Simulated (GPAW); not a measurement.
**Monolayer TaSeS: surface electronic structure**

Aim: the bands that angle-resolved photoemission would see on monolayer TaSeS, and the vacuum level. Spin–orbit coupling is left out of the bands unless a step names it.

Calculated with GPAW 26.7.0; DFT, PBEsol, PAW datasets of GPAW, plane waves, scalar-relativistic.

## (1) Starting point

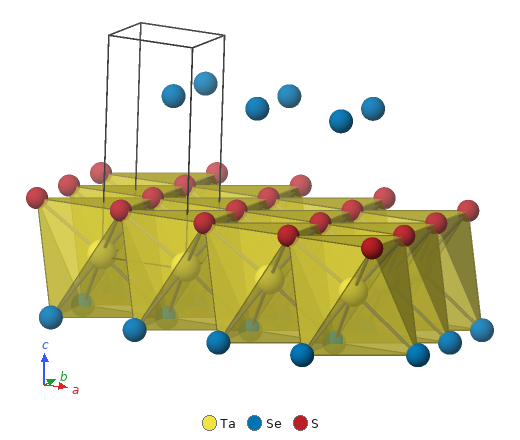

The cell as given, slightly off an axis (tantalum yellow, selenium blue, sulfur red). 3×2×1 cells are drawn. Bonds to atoms that aren't drawn are left out. Some periodic images of atoms are drawn too.

As a file:

```cif
data_structure
_symmetry_space_group_name_H-M 'P3m1'
_symmetry_Int_Tables_number 156
_cell_length_a 3.4333
_cell_length_b 3.4333
_cell_length_c 6.3999
_cell_angle_alpha 90.000
_cell_angle_beta 90.000
_cell_angle_gamma 120.000
_cell_volume 65.33
loop_
_atom_site_label
_atom_site_type_symbol
_atom_site_symmetry_multiplicity
_atom_site_Wyckoff_symbol
_atom_site_fract_x
_atom_site_fract_y
_atom_site_fract_z
_atom_site_occupancy
Ta1 Ta 1 a 0.00000 0.00000 0.01060 1
Se1 Se 1 c 0.66667 0.33333 0.74391 1
S1 S 1 b 0.33333 0.66667 0.24549 1
```

## (2) The crystal that the slab is cut from

The crystal itself, as given and without relaxation, is the reference for what the surface changes.

File run.py:

```python
import json
import numpy as np
from ase import Atoms
from ase.parallel import paropen
from gpaw import GPAW, PW, FermiDirac, Mixer, MixerDif, setup_paths

setup_paths.insert(0, '.')
atoms = Atoms(['Ta', 'Se', 'S'],
              cell=[[3.433328, 0.0, 0.0], [-1.716664, 2.973349, 0.0], [0.0, 0.0, 6.39995]],
              scaled_positions=[[0.0, 0.0, 0.010597], [0.666667, 0.333333, 0.743908], [0.333333, 0.666667, 0.245495]],
              pbc=(True, True, True))
params = dict(mode=PW(420),
              xc='PBEsol',
              kpts={'size': (12, 12, 4), 'gamma': True},
              occupations=FermiDirac(0.05),
              nbands=-4,
              maxiter=200,
              txt='gs.txt')
atoms.calc = calc = GPAW(**params)
atoms.get_potential_energy()
ef = calc.get_fermi_level()
nk, ns = len(calc.get_ibz_k_points()), calc.get_number_of_spins()
out = dict(free=atoms.get_potential_energy(force_consistent=True), ef=ef, nel=calc.get_number_of_electrons(), cell=atoms.cell[:], frac=atoms.get_scaled_positions(wrap=False),
           eig=[[calc.get_eigenvalues(k, s) for k in range(nk)] for s in range(ns)], forces=atoms.get_forces(apply_constraint=False))
with paropen('out.json', 'w') as f:
    json.dump(out, f, default=lambda a: a.tolist())
```

Run with:

```sh
> gpaw-setup -f PBEsol Ta > setup.log
> gpaw-setup -f PBEsol Se > setup.log
> gpaw-setup -f PBEsol S > setup.log
> OMP_NUM_THREADS=1 mpirun -n 4 gpaw python run.py > run.log
```

Numbers of over 12 decimals in the logs are rounded to 6 here.

Output:

```text
__  _  _
 | _ |_)|_||  |
 |__||  | ||/\| - 26.7.0

units:  Angstrom and eV
cores:  4
OpenMP: True

Versions:

Paths:

Git-hashes:

OMP_NUM_THREADS: 1

Environment variables:
  GPAW_CPUPY:          False
  GPAW_DEBUG:          False
  GPAW_MPI_BACKEND:    cgpaw
  GPAW_MPI_OPTIONS:    None
  GPAW_NO_C_EXTENSION: False
  GPAW_NO_GPU_MPI:     False
  GPAW_TRACE:          False
  GPAW_USE_GPUS:       False

Input parameters:
  mode=PW(ecut=420.0),
  kpts=MonkhorstPack(size=(12, 12, 4), gamma=True),
  maxiter=200,
  nbands=-4,
  occupations=Occupations(name='fermi-dirac', width=0.05, fixmagmom=False),
  xc=XC(name='PBEsol')

Diagonalizing LCAO Hamiltonian
Converting LCAO to pw mode

            Se

         S

       Ta

Atoms  # Å, Bohr magnetons
|   | symbol |         x |        y |        z |    initial magnetic moments |
|---|--------|-----------|----------|----------|-----------------------------|
| 0 |     Ta |  0.000000 | 0.000000 | 0.067820 | ( 0.0000,  0.0000,  0.0000) |
| 1 |     Se |  1.716666 | 0.991115 | 4.760974 | ( 0.0000,  0.0000,  0.0000) |
| 2 |      S | -0.000002 | 1.982234 | 1.571156 | ( 0.0000,  0.0000,  0.0000) |

Unit cell  # Å
| periodic |         x |        y |        z |  lengths |     angles |
|----------|-----------|----------|----------|----------|------------|
|      yes |  3.433328 | 0.000000 | 0.000000 | 3.433328 |  90.000000 |
|      yes | -1.716664 | 2.973349 | 0.000000 | 3.433328 |  90.000000 |
|      yes |  0.000000 | 0.000000 | 6.399950 | 6.399950 | 120.000002 |

Number of symmetries: 1
Symmetry operations  # r_c * U_cc + t_c -> r_c
|   | kind |            matrix            |
|---|------|------------------------------|
| 0 |  E   |  1, 0, 0,  0, 1, 0,  0, 0, 1 |

BZ-sampling:
  Number of BZ points: 576
  Number of IBZ points: 292

  Monkhorst-Pack size: [12, 12, 4]
  Monkhorst-Pack shift: [0.041667, 0.041667, 0.125]

K-points  # in reciprocal-cell coordinates
|     |                                coordinates |     weight |
|-----|--------------------------------------------|------------|
|   0 | ( -0.00000000,  -0.00000000,   0.00000000) | 0.00173611 |
|   1 | ( -0.00000000,  -0.00000000,   0.25000000) | 0.00347222 |
|   2 | ( -0.00000000,  -0.00000000,   0.50000000) | 0.00173611 |
|   3 | ( -0.00000000,   0.08333333,  -0.25000000) | 0.00347222 |
|   4 | ( -0.00000000,   0.08333333,   0.00000000) | 0.00347222 |
|   5 | ( -0.00000000,   0.08333333,   0.25000000) | 0.00347222 |
|   6 | ( -0.00000000,   0.08333333,   0.50000000) | 0.00347222 |
|   7 | ( -0.00000000,   0.16666667,  -0.25000000) | 0.00347222 |
|   8 | ( -0.00000000,   0.16666667,   0.00000000) | 0.00347222 |
|   9 | ( -0.00000000,   0.16666667,   0.25000000) | 0.00347222 |
| ... |                                            |            |
| 291 | (  0.50000000,   0.50000000,   0.50000000) | 0.00173611 |

Plane wave coefficients: 1305
Cutoff: 420.0 eV

Spin-components: 1 (collinear spins)
Bands:           16
Projectors:      16
Spin-degeneracy: 2
Datatype:        complex128

  Storage: CPU
  Wave functions: 97_551_360 bytes (24_387_840 per core)
  Projectors: 170_714_880 bytes (42_678_720 per core)

Parallelization:
  kpt:    4
  domain: 1
  band:   1

Density:
  Valence electrons: 25.0
  Components: 1
  Grid points: [18 18 32]
  Charge: 0.0  # |e|

Potential:
  Grid points: [18 18 32]

species:
  Ta:
    name:    Tantalum
    Z:       73.0
    valence: 13
    core:    60
    charge:  0.0  # [|e|]
    compensation charges:
      type: gauss
      rc: 0.42  # [Å]
      lmax: 2
    cutoffs:
      filter: 2.36  # [Å]
      core: 3.45  # [Å]
    projectors
    | kind |    occ | energy [eV] | rcut [Å] |
    |------|--------|-------------|----------|
    |   5s |  2.000 |     -72.818 |    1.365 |
    |   6s |  2.000 |      -5.457 |    1.365 |
    |   5p |  6.000 |     -39.444 |    1.349 |
    |   6p |  0.000 |      -1.369 |    1.349 |
    |   5d |  3.000 |      -3.632 |    1.307 |
    |    d |        |      23.579 |    1.307 |

    Using partial waves for Ta as LCAO basis

  Se:
    name:    Selenium
    Z:       34.0
    valence: 6
    core:    28
    charge:  0.0  # [|e|]
    compensation charges:
      type: gauss
      rc: 0.27  # [Å]
      lmax: 2
    cutoffs:
      filter: 1.77  # [Å]
      core: 2.67  # [Å]
    projectors
    | kind |    occ | energy [eV] | rcut [Å] |
    |------|--------|-------------|----------|
    |   4s |  2.000 |     -17.281 |    0.847 |
    |   4p |  4.000 |      -6.511 |    1.005 |
    |    s |        |       9.930 |    0.847 |
    |    p |        |      20.700 |    1.005 |
    |    d |        |       0.000 |    0.847 |

    Using partial waves for Se as LCAO basis

  S:
    name:    Sulfur
    Z:       16.0
    valence: 6
    core:    10
    charge:  0.0  # [|e|]
    compensation charges:
      type: gauss
      rc: 0.24  # [Å]
      lmax: 2
    cutoffs:
      filter: 1.77  # [Å]
      core: 1.66  # [Å]
    projectors
    | kind |    occ | energy [eV] | rcut [Å] |
    |------|--------|-------------|----------|
    |   3s |  2.000 |     -17.192 |    0.974 |
    |   3p |  4.000 |      -6.978 |    0.979 |
    |    s |        |      10.020 |    0.974 |
    |    p |        |      20.234 |    0.979 |
    |    d |        |       0.000 |    0.900 |

    Using partial waves for S as LCAO basis

Reference energy: -500944.671244  # eV

eigensolver:
  PPCG
  Converge bands: occupied
  niter=2

density mixing:
  MSR1-Mixer
  Pratt-step length: 0.05
  Maximum mixing coefficient: 0.75
  Old densities: 10
  SVD Regularization: 0.005
  Good broyden scale: 1.0
  Trust region scale: 1.0
  Backstep threshold: 4.0
  History deletion threshold: 6.0
  Fourier metric: weight=20.0, sigma=0.015

occupation numbers:
  Fermi-Dirac:
    width: 0.0500  # eV

poisson solver:
  ecut: 3360.0  # eV

xc functional:
  name: PBEsol with 2 nearest neighbor stencil

Initialization done in: 2.162 s

convergence criteria:
- Maximum [total energy] change in last 3 cyles: 0.0005 eV / valence electron
- Maximum integral of absolute [dens]ity change: 0.0001 electrons / valence electron
- Maximum integral of absolute [eigenst]ate change: 4e-08 eV^2 / valence electron
maximum number of iterations: 200

SCF iterations
|iter     |     time |      energy | eigst |  dens |
|---------|----------|-------------|-------|-------|
|iter:   1|       0s |  -21.988613 | +0.14 |       |
|iter:   2|       2s |  -21.916927 | -1.52 | -1.16 |
|iter:   3|       5s |  -21.622894 | -1.10 | -1.21 |
|iter:   4|       8s |  -21.593410 | -1.55 | -1.57 |
|iter:   5|      11s |  -21.588198 | -2.58 | -1.86 |
|iter:   6|      13s |  -21.588500c| -3.22 | -2.17 |
|iter:   7|      16s |  -21.587749c| -3.60 | -2.70 |
|iter:   8|      19s |  -21.587762c| -5.15 | -3.26 |
|iter:   9|      22s |  -21.587763c| -6.25 | -3.78 |
|iter:  10|      25s |  -21.587763c| -7.46c| -4.43c|

Converged in 10 steps
SCF loop duration: 27.893 s (2.789 s/step)
Energy contributions relative to reference atoms: (reference = -500944.671244)

Energy contributions:
  Kinetic:          13.054959
  Coulomb:         -15.746626
  Zero:             -0.263919
  External:          0.000000
  Xc:              -18.625351
  Entropy:          -0.013653
  Spinorbit:         0.000000
  ----------------------------
  Free energy:     -21.594590
  Extrapolated:    -21.587763

dipole moment: (-5.648973, -10.991676, -21.380323)  # |e|*Ang

Fermi level: 7.091
Eigenvalues  # (at kpt = [-0.000, -0.000, 0.000])
| band index |      eig [eV] | occ [0-2] |
|------------|---------------|-----------|
|          0 |       -61.564 |     2.000 |
|        ... |               |           |
|          5 |        -6.077 |     2.000 |
|          6 |         0.567 |     2.000 |
|          7 |         3.612 |     2.000 |
|          8 |         3.612 |     2.000 |
|          9 |         5.575 |     2.000 |
|         10 |         6.866 |     1.978 |
|         11 |         6.866 |     1.978 |
|         12 |         7.085 |     1.062 |
|         13 |         7.267 |     0.057 |
|         14 |         7.267 |     0.057 |
|         15 |        10.877 |     0.000 |

No gap
No difference between direct/indirect transitions

Forces  # eV/Ang
|        x |       y |        z |
|----------|---------|----------|
| -0.00000 | 0.00000 | -0.05518 |  # Ta   0
| -0.00001 | 0.00000 |  0.42345 |  # Se   1
|  0.00000 | 0.00000 | -0.36752 |  # S    2

Force computation time: 0.173  # s

timing:  # [seconds]
  Total:  30.262  # ━━━━━━━━━━━━━━━━━━━━━━━━━━━━━━━━━━━━━━━━━━━━━━━━━━━━━━━━━
  Init:    1.759  # ━━━╸
  SCF:    27.893  # ━━━━━━━━━━━━━━━━━━━━━━━━━━━━━━━━━━━━━━━━━━━━━━━━━━━━╸
  Forces:  0.173  # ╸

Max RSS: 221.059  # MiB
```

The job ended after 32 s (4 MPI ranks of Arm Neoverse V1, shared host; 2.1 min of CPU time).

Numbers from this step:

```
free energy  : -21.59 eV
Fermi energy : 7.091 eV
```

[end of part 1 of 7]

[Logs are printed without paths, hosts, clocks, repeated set-up lines and the standing remarks that a program may print on its own settings, such as how far it seeks lower states.]

[Hosts, paths, dates, database ids (printed as entryN), source tags and the programs' standing remarks are cut or masked in the printed files.]

[Maps of the electrostatic potential energy from the unnamed code leave out the sawtooth potential of an applied field or a dipole correction, so their vacuum need not be flat; work functions include it.]
